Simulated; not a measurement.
**NH− (doublet): correlated methods under varied settings at distance N1–H2 = 2.274 Å**

Aim: run NH− (doublet) at one geometry under a spread of methods and options, and see what each costs and gives.

Computed with an electronic-structure code, Gaussian basis. Level: the settings change from run to run.

24 further runs of the same task are left out: 18 that didn't finish, 6 set aside as unsound or not needed.

## Step 1: The system

The geometry derives from a PBE0/def2-TZVPD stationary point (not a proven minimum). One bond is set to the value named and the two fragments are kept rigid.

2 atoms, charge -1, spin multiplicity 2.

Atoms are counted from 1 here; the program's logs count them from 0.

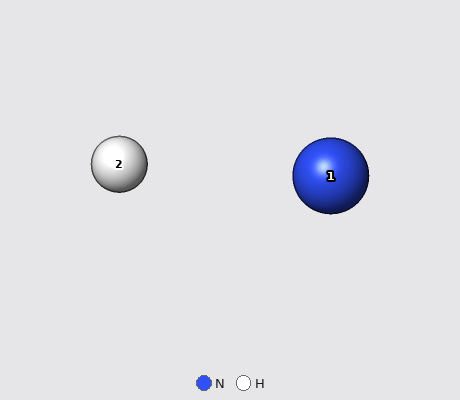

The structure; nitrogen blue, hydrogen white; atoms are numbered from 1 in the order of the file.

## Step 2: CASCI(1,6)/6-31++G**

The input, in.yaml:

```yaml
crystal:
  periodic: [false, false, false]
  atoms:
    - {symbol: N, position_ang: [0.000000, 0.000000, 0.000000]}
    - {symbol: H, position_ang: [0.000000, 0.000000, 2.274000]}
basis:
  gaussian: {orbitals: "6-31++G**"}
total_charge: -1
magnetization: {spin_polarized: false, initial_magnetization: 1}
correlation: {active_space: {window: {electrons: 1, orbitals: 6}, fixed_orbitals: true}}
accuracy: high
output: {forces: true}
```

Launch:

```console
> dft run in.yaml --threads 1 --pin off --events-out ev --progress --plain --max-ram 2393MiB
```

The program printed:

```text
Functional definition: HF
  name "HF"
  cite "Fock, Z. Phys. 61, 126 (1930) doi:10.1007/BF01340294"
  parent pbe
  exchange = exact_x
  correlation = 0
408 factors; integrals over basis functions are off by at most 3.0e-9 eV
mean field evaluation 1: about -1483.5078 eV, gradient 3.9e1 eV
mean field evaluation 2: about -1483.5081 eV, gradient 3.9e1 eV
mean field evaluation 4: about -1489.8611 eV, gradient 9.4e0 eV
mean field evaluation 8: about -1490.3765 eV, gradient 2.1e-1 eV
mean field evaluation 16: about -1487.6777 eV, gradient 1.1e1 eV
mean field evaluation 32: about -1488.4903 eV, gradient 9.0e-8 eV
mean field evaluation 64: about -1489.0782 eV, gradient 4.6e-1 eV
mean field evaluation 96: about -1490.3572 eV, gradient 1.1e0 eV
mean field evaluation 128: about -1490.2416 eV, gradient 3.8e0 eV
mean field evaluation 160: about -1489.2457 eV, gradient 1.8e-1 eV
mean field -1490.37719755 eV, -54.7703517961 hartree, gradient 1.2e-8 eV, S^2 0.750000; 16 other end points of the search recorded, 0 dependent functions left out
reference -1490.37719755 eV, -54.7703517961 hartree; 5, 4 occupied and 20, 21 virtual orbitals, 408 factors
state -1490.37719755 eV, -54.7703517961 hartree
the calculation of the forces begins
Total energy: -1490.37719755 eV, -54.7703517961 hartree
Atom 0 at     0.000000     0.000000     0.000000 Å, force     0.000000     0.000000     1.374448 eV/Å
Atom 1 at     0.000000     0.000000     2.274000 Å, force    -0.000000    -0.000000    -1.374448 eV/Å
Dipole moment:     0.000000    -0.000000    -1.242724 e Å
```

Wall time 0.42 s (1 thread of Arm Neoverse V1, shared host).

From the report: 2 determinants; active occupations 1.00, 0.00, 0.00, 0.00, 0.00, 0.00. With so small a space the active step adds no correlation: the energy is the mean field's.

## Step 3: CISD/def2-SVP

The input, in.yaml:

```yaml
crystal:
  periodic: [false, false, false]
  atoms:
    - {symbol: N, position_ang: [0.000000, 0.000000, 0.000000]}
    - {symbol: H, position_ang: [0.000000, 0.000000, 2.274000]}
basis:
  gaussian: {orbitals: def2-SVP}
total_charge: -1
magnetization: {spin_polarized: false, initial_magnetization: 1}
correlation: {active_space: {ras: {orbitals: [3, 1, 14], electrons: 7, max_holes: 2, max_particles: 2}, fixed_orbitals: true}}
scf: {lower_state_search: off}
output: {forces: true}
```

Launched as before.

The program printed:

```text
Functional definition: HF
  name "HF"
  cite "Fock, Z. Phys. 61, 126 (1930) doi:10.1007/BF01340294"
  parent pbe
  exchange = exact_x
  correlation = 0
these checks for a lower state are left out or cut short: starts, cluster_reference, orbital_swaps, neighbouring_geometries, increment
194 factors; integrals over basis functions are off by at most 8.4e-4 eV
mean field evaluation 1: about -1485.7078 eV, gradient 2.7e1 eV
mean field evaluation 2: about -1485.7113 eV, gradient 2.7e1 eV
mean field evaluation 4: about -1487.6050 eV, gradient 1.2e1 eV
mean field evaluation 8: about -1488.3107 eV, gradient 7.7e-2 eV
mean field -1488.31025563 eV, -54.6943930816 hartree, gradient 8.5e-7 eV, S^2 0.750000; 0 other end points of the search recorded, 0 dependent functions left out
reference -1488.31025563 eV, -54.6943930816 hartree; 5, 4 occupied and 14, 15 virtual orbitals, 194 factors
state -1492.47949208 eV, -54.8476096951 hartree
the calculation of the forces begins
mean field evaluation 16: about -1488.3103 eV, gradient 8.5e-7 eV
Total energy: -1492.47949208 eV, -54.8476096951 hartree
Atom 0 at     0.000000     0.000000     0.000000 Å, force     0.000000     0.000000     1.788837 eV/Å
Atom 1 at     0.000000     0.000000     2.274000 Å, force    -0.000000    -0.000000    -1.788837 eV/Å
Dipole moment:    -0.000000    -0.000000    -0.620494 e Å
Checks for a lower state left out: starts, cluster_reference, orbital_swaps, neighbouring_geometries, increment
```

Wall time 0.54 s (1 thread of Arm Neoverse V1, shared host).

From the report: 1,348 determinants.

## Step 4: MP2 on ROHF/def2-TZVP

The input, in.yaml:

```yaml
crystal:
  periodic: [false, false, false]
  atoms:
    - {symbol: N, position_ang: [0.000000, 0.000000, 0.000000]}
    - {symbol: H, position_ang: [0.000000, 0.000000, 2.274000]}
basis:
  gaussian: {orbitals: def2-TZVP}
total_charge: -1
magnetization: {spin_polarized: false, initial_magnetization: 1}
correlation: {method: mp2, electrons: outside_noble_gas}
accuracy: high
```

Launched as before.

The program printed:

```text
Functional definition: HF
  name "HF"
  cite "Fock, Z. Phys. 61, 126 (1930) doi:10.1007/BF01340294"
  parent pbe
  exchange = exact_x
  correlation = 0
461 factors; integrals over basis functions are off by at most 2.7e-9 eV
mean field evaluation 1: about -1486.6184 eV, gradient 3.2e1 eV
mean field evaluation 2: about -1486.6319 eV, gradient 3.2e1 eV
mean field evaluation 4: about -1489.9985 eV, gradient 1.1e1 eV
mean field evaluation 8: about -1490.5772 eV, gradient 4.1e-1 eV
mean field evaluation 16: about -1490.5791 eV, gradient 2.5e-8 eV
mean field evaluation 32: about -1490.5791 eV, gradient 2.2e-4 eV
mean field evaluation 64: about -1489.1265 eV, gradient 1.2e0 eV
mean field evaluation 96: about -1489.2574 eV, gradient 1.6e-1 eV
mean field evaluation 128: about -1489.3103 eV, gradient 2.1e-4 eV
mean field evaluation 160: about -1490.5789 eV, gradient 1.4e-1 eV
mean field -1490.57907457 eV, -54.7777706397 hartree, gradient 7.1e-8 eV, S^2 0.750000; 12 other end points of the search recorded, 0 dependent functions left out
unrestricted determinant -1491.85035891 eV, -54.8244894773 hartree, S^2 1.6431
1 core orbitals not correlated: weight in the atoms' cores, before any rotation towards them, 1.000 or more for the frozen orbitals, at most 0.000 for the correlated occupied ones
reference -1490.57907457 eV, -54.7777706397 hartree; 4, 3 occupied and 32, 33 virtual orbitals, 461 factors
second order -4.39130992 eV of doubles, -0.08406756 eV of singles
Total energy: -1495.05445206 eV, -54.9422377287 hartree
```

It took 0.48 s on 1 thread of Arm Neoverse V1, shared host.

## Step 5: CCSD on ROHF/6-31++G**

The input, in.yaml:

```yaml
crystal:
  periodic: [false, false, false]
  atoms:
    - {symbol: N, position_ang: [0.000000, 0.000000, 0.000000]}
    - {symbol: H, position_ang: [0.000000, 0.000000, 2.274000]}
basis:
  gaussian: {orbitals: "6-31++G**", fitting: {mean_field: def2-universal-jkfit}}
total_charge: -1
magnetization: {spin_polarized: false, initial_magnetization: 1}
correlation: {method: ccsd, electrons: all}
output: {forces: true}
```

The command is unchanged.

The program printed:

```text
Functional definition: HF
  name "HF"
  cite "Fock, Z. Phys. 61, 126 (1930) doi:10.1007/BF01340294"
  parent pbe
  exchange = exact_x
  correlation = 0
95 factors; integrals over basis functions are off by at most 4.5e-1 eV
mean field evaluation 1: about -1483.5148 eV, gradient 3.9e1 eV
mean field evaluation 2: about -1472.6778 eV, gradient 6.5e1 eV
mean field evaluation 4: about -1490.3367 eV, gradient 2.3e0 eV
mean field evaluation 8: about -1490.3795 eV, gradient 1.1e-6 eV
mean field evaluation 16: about -1490.3775 eV, gradient 3.7e-1 eV
mean field evaluation 32: about -1489.0753 eV, gradient 1.2e-6 eV
mean field evaluation 64: about -1489.9570 eV, gradient 7.9e0 eV
mean field evaluation 96: about -1489.2527 eV, gradient 3.4e-1 eV
mean field evaluation 128: about -1488.5259 eV, gradient 4.1e-3 eV
mean field evaluation 160: about -1489.1205 eV, gradient 8.3e-1 eV
mean field evaluation 192: about -1490.3790 eV, gradient 1.9e-1 eV
mean field evaluation 224: about -1484.1527 eV, gradient 2.5e-2 eV
mean field evaluation 256: about -1489.0284 eV, gradient 4.1e0 eV
mean field evaluation 288: about -1483.1355 eV, gradient 2.2e0 eV
mean field evaluation 320: about -1477.1435 eV, gradient 7.0e0 eV
mean field evaluation 352: about -1490.3781 eV, gradient 2.6e-1 eV
mean field evaluation 384: about -1487.7612 eV, gradient 1.5e1 eV
mean field evaluation 416: about -1488.6783 eV, gradient 6.2e0 eV
mean field evaluation 448: about -1479.3506 eV, gradient 1.3e1 eV
mean field evaluation 480: about -1489.0349 eV, gradient 4.0e0 eV
mean field evaluation 512: about -1488.5256 eV, gradient 1.9e-1 eV
mean field evaluation 544: about -1489.0893 eV, gradient 6.4e-2 eV
mean field -1490.37946884 eV, -54.7704352643 hartree, gradient 1.1e-6 eV, S^2 0.750000; 16 other end points of the search recorded, 0 dependent functions left out
mean field evaluation 576: about -1484.4161 eV, gradient 2.8e1 eV
mean field evaluation 608: about -1490.4095 eV, gradient 2.8e0 eV
mean field evaluation 640: about -1491.2372 eV, gradient 2.6e0 eV
mean field evaluation 672: about -1487.0257 eV, gradient 1.2e1 eV
mean field evaluation 704: about -1491.5888 eV, gradient 6.6e-1 eV
mean field evaluation 736: about -1490.8255 eV, gradient 6.7e0 eV
mean field evaluation 768: about -1491.5004 eV, gradient 8.0e-1 eV
determinant -1490.37946884 eV, -54.7704352643 hartree, with singles and doubles -1495.37598487 eV, -54.9540538416 hartree
determinant -1489.25835781 eV, -54.7292351938 hartree, with singles and doubles -1493.83459546 eV, -54.8974088259 hartree
determinant -1489.09225762 eV, -54.7231311245 hartree, with singles and doubles -1493.63910395 eV, -54.8902246454 hartree
determinant -1489.08950509 eV, -54.7230299710 hartree, with singles and doubles -1493.79083258 eV, -54.8958005697 hartree
determinant -1489.07529804 eV, -54.7225078714 hartree, with singles and doubles -1493.43964891 eV, -54.8828948076 hartree
determinant -1489.04034806 eV, -54.7212234836 hartree, with singles and doubles -1493.82265933 eV, -54.8969701809 hartree
determinant -1488.52587808 eV, -54.7023170605 hartree, with singles and doubles -1492.52578283 eV, -54.8493108487 hartree
unrestricted determinant -1491.74979063 eV, -54.8207936614 hartree, S^2 1.7430
reference -1490.37946884 eV, -54.7704352643 hartree; 5, 4 occupied and 20, 21 virtual orbitals, 95 factors
second order -3.62375164 eV of doubles, -0.07226786 eV of singles
cycle   1  -5.00213942 eV  change   -5.6e-3 eV  update   1.2e-2
cycle   2  -5.01961599 eV  change   -1.7e-2 eV  update   1.1e-2
cycle   3  -5.02578801 eV  change   -6.2e-3 eV  update   8.7e-3
cycle   4  -5.04377691 eV  change   -1.8e-2 eV  update   5.9e-3
cycle   5  -5.05308353 eV  change   -9.3e-3 eV  update   3.2e-3
cycle   6  -5.05972374 eV  change   -6.6e-3 eV  update   2.0e-3
cycle   7  -5.06345019 eV  change   -3.7e-3 eV  update   1.4e-3
cycle   8  -5.06279565 eV  change    6.5e-4 eV  update   8.5e-4
cycle   9  -5.06306318 eV  change   -2.7e-4 eV  update   4.7e-4
cycle  10  -5.06268837 eV  change    3.7e-4 eV  update   2.6e-4
cycle  11  -5.06254598 eV  change    1.4e-4 eV  update   1.3e-4
cycle  12  -5.06236997 eV  change    1.8e-4 eV  update   3.7e-5
cycle  13  -5.06233708 eV  change    3.3e-5 eV  update   1.4e-5
cycle  14  -5.06233297 eV  change    4.1e-6 eV  update   7.9e-6
cycle  15  -5.06233119 eV  change    1.8e-6 eV  update   4.0e-6
cycle  16  -5.06233163 eV  change   -4.3e-7 eV  update   2.1e-6
cycle  17  -5.06233054 eV  change    1.1e-6 eV  update   1.1e-6
cycle  18  -5.06233010 eV  change    4.4e-7 eV  update   6.0e-7
cycle  19  -5.06233049 eV  change   -3.9e-7 eV  update   2.6e-7
WARN: the results are in doubt because among natural orbitals full CI differs from the method by -0.246 eV
the calculation of the forces begins
Total energy: -1495.44179933 eV, -54.9564724786 hartree
Atom 0 at     0.000000     0.000000     0.000000 Å, force    -0.000000    -0.000000     1.374928 eV/Å
Atom 1 at     0.000000     0.000000     2.274000 Å, force     0.000000     0.000000    -1.374928 eV/Å
Dipole moment:     0.000000    -0.000000    -0.149902 e Å
In doubt: among natural orbitals full CI differs from the method by -0.246 eV
```

It took 1.4 s on 1 thread of Arm Neoverse V1, shared host.

From the report: correlation -5.0623 eV; T1 0.130; largest double amplitude 0.13. Mind the lines of doubt at the end of the log.

## Step 6: CASSCF(3,9)/6-31++G**

The input, in.yaml:

```yaml
crystal:
  periodic: [false, false, false]
  atoms:
    - {symbol: N, position_ang: [0.000000, 0.000000, 0.000000]}
    - {symbol: H, position_ang: [0.000000, 0.000000, 2.274000]}
basis:
  gaussian: {orbitals: "6-31++G**"}
total_charge: -1
magnetization: {spin_polarized: false, initial_magnetization: 1}
correlation: {active_space: {window: {electrons: 3, orbitals: 9}}}
output: {forces: true}
```

Same command.

The program printed:

```text
Functional definition: HF
  name "HF"
  cite "Fock, Z. Phys. 61, 126 (1930) doi:10.1007/BF01340294"
  parent pbe
  exchange = exact_x
  correlation = 0
228 factors; integrals over basis functions are off by at most 5.9e-4 eV
mean field evaluation 1: about -1483.5083 eV, gradient 3.9e1 eV
mean field evaluation 2: about -1483.5091 eV, gradient 3.9e1 eV
mean field evaluation 4: about -1489.8610 eV, gradient 9.4e0 eV
mean field evaluation 8: about -1490.3764 eV, gradient 2.1e-1 eV
mean field evaluation 16: about -1488.4914 eV, gradient 1.9e-2 eV
mean field evaluation 32: about -1489.0802 eV, gradient 2.9e-3 eV
mean field evaluation 64: about -1489.0795 eV, gradient 5.9e-1 eV
mean field evaluation 96: about -1490.3741 eV, gradient 4.5e-1 eV
mean field evaluation 128: about -1489.2452 eV, gradient 3.4e-3 eV
mean field evaluation 160: about -1472.6472 eV, gradient 6.5e1 eV
mean field -1490.37713108 eV, -54.7703493534 hartree, gradient 1.7e-6 eV, S^2 0.750000; 15 other end points of the search recorded, 0 dependent functions left out
reference -1490.37713108 eV, -54.7703493534 hartree; 5, 4 occupied and 20, 21 virtual orbitals, 228 factors
state -1492.15584102 eV, -54.8357157379 hartree
the calculation of the forces begins
Total energy: -1492.15584102 eV, -54.8357157379 hartree
Atom 0 at     0.000000     0.000000     0.000000 Å, force     0.000000     0.000000     1.178389 eV/Å
Atom 1 at     0.000000     0.000000     2.274000 Å, force    -0.000000    -0.000000    -1.178389 eV/Å
Dipole moment:     0.000000     0.000000    -0.056743 e Å
```

It took 6.5 s on 1 thread of Arm Neoverse V1, shared host.

From the report: 324 determinants; active occupations 1.60, 0.99, 0.39, 0.01, 0.00, 0.00, 0.00, 0.00, 0.00.

## Step 7: All runs side by side

Where basis and cores are those of an earlier FCI/6-31++G** run (-1495.8463 eV), and the state is the same kind, the miss against it is given. † marks a result that the program doubts.

```tsv
level	correlated	functions	energy (eV)	from FCI (meV)	time
CASCI(1,6)/6-31++G**		25	-1490.3772	5469.1	0.42 s
CISD/def2-SVP	valence	19	-1492.4795		0.54 s
MP2 on ROHF/def2-TZVP	outside noble gas	37	-1495.0545		0.48 s
CCSD on ROHF/6-31++G** †	all	25	-1495.4418		1.4 s
CASSCF(3,9)/6-31++G**		25	-1492.1558	3690.5	6.5 s
```

## Step 8: Summary of results

```
quantity                         value
    runs                             5
quickest  CASCI(1,6)/6-31++G**, 0.42 s
 slowest  CASSCF(3,9)/6-31++G**, 6.5 s
```

In words: Total energies in different bases, with other cores or another treatment of relativity can't be set against each other. CASSCF(3,9)/6-31++G** took 16 times as long as CASCI(1,6)/6-31++G**; the jobs differ in more than the method. Hartree-Fock, CASSCF and CASCI lack dynamic correlation by design.
